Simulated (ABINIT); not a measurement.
BiTeI (P3m1), treated twice.

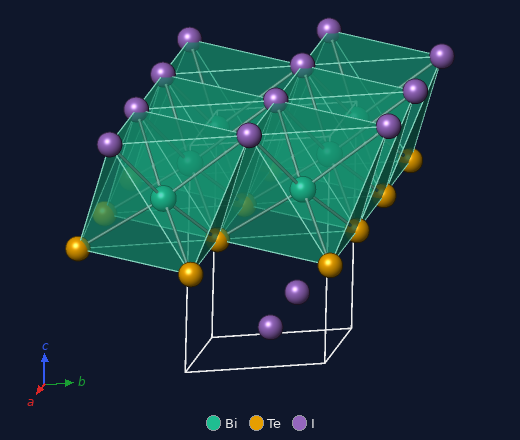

The structure (bismuth teal, tellurium orange, iodine purple). Bonds to atoms that aren't drawn are left out. 2×1×1 cells are drawn. Some periodic images of atoms are drawn too.

Symmetry: P3m1, No. 156, trigonal system. Conventional cell: a = 4.339 Å, b = 4.339 Å, c = 6.854 Å, α = 90.00°, β = 90.00°, γ = 120.00°. Nearest to Bi lie 3 Te at 3.02 Å and 3 I at 3.25 Å. Nearest to Te lie 3 Bi at 3.02 Å. Nearest to I lie 3 Bi at 3.25 Å. Farther neighbours and most contacts between anions are not listed.

```cif
data_structure
_symmetry_space_group_name_H-M 'P 1'
_symmetry_Int_Tables_number 1
_cell_length_a 4.3390
_cell_length_b 4.3390
_cell_length_c 6.8540
_cell_angle_alpha 90.000
_cell_angle_beta 90.000
_cell_angle_gamma 120.000
_cell_volume 111.75
loop_
_atom_site_label
_atom_site_type_symbol
_atom_site_fract_x
_atom_site_fract_y
_atom_site_fract_z
_atom_site_occupancy
Bi1 Bi 0.00000 0.00000 0.92105 1
Te2 Te 0.66667 0.33333 0.67495 1
I3 I 0.33333 0.66667 0.22330 1
```

 The runs that relaxed it are not among those shown. Spin-orbit coupling is left out unless a run names it.

The first (ABINIT, G0W0 on LDA, norm-conserving files, 3×3×2 mesh, 116 bands, screening to 108.8 eV, Godby-Needs plasmon pole) moved the gap on the mesh from 1.11 eV to 1.59 eV.

Question: What gap does the second give (ABINIT, QSGW on LDA, norm-conserving files, 3×3×2 mesh, 116 bands, screening to 108.8 eV, Godby-Needs plasmon pole, carried to self-consistency)?

1.80 eV, that is +0.22 eV from the first. Updating levels and orbitals weakens the screening, and without vertex terms the gap overshoots.

The 3×3×2 mesh is coarse for this cell, which bears on the long-range parts of exchange and screening.

Where an edge is built on 6p states of lead, bismuth or thallium, scalar-relativistic gaps usually stand too wide, by a few tenths to over one eV.

Measured cost of this study's runs, whether or not they are used above (ABINIT, LDA, BiTeI, 3 atoms, cutoff 39 Ha), all on 8 MPI ranks of Arm Neoverse N1, shared host:

| run | k-mesh | bands | screening cutoff | frequencies | runs | wall time |
| --- | --- | --- | --- | --- | --- | --- |
| SCF | 6×6×4 | – | – | – | 1 | 2 min |
| states at fixed density | 3×3×2 | 126 | – | – | 1 | 1.7 min |
| screening | 3×3×2 | 116 | 4 Ha | plasmon pole | 1 | 73 s |
| G0W0 self-energy | 3×3×2 | 116 | 4 Ha | plasmon pole | 1 | 18 s |
| QSGW self-energy, one cycle | 3×3×2 | 116 | 4 Ha | plasmon pole | 6 | 2 to 2.7 min each |
| screening, one cycle | 3×3×2 | 116 | 4 Ha | plasmon pole | 10 | 23 to 56 s each |

Each time is that of one step. Some steps read the files of earlier runs, which need not all be listed here.

[Paths, hosts, dates, memory and timing lines, banners, echoed tables and standing remarks are left out of the program output.]

[Logs are printed without paths, hosts, clocks, repeated set-up lines and the standing remarks that a program may print on its own settings, such as how far it seeks lower states.]

[Runs of the session that timed out or met a known fault of the program may be left out.]

[Hosts, paths, dates, database ids (printed as entryN), source tags and the programs' standing remarks are cut or masked in the printed files.]

[G0W0 gaps are taken among the corrected bands and points alone; a level outside them can change the order at an edge.]

[Where the unnamed code stands beside ABINIT at settings called matched, ABINIT's density can come from a denser mesh and the files from another edition; pairs whose starting gaps differed by over 0.03 eV were left out, so agreement reads better than it is.]
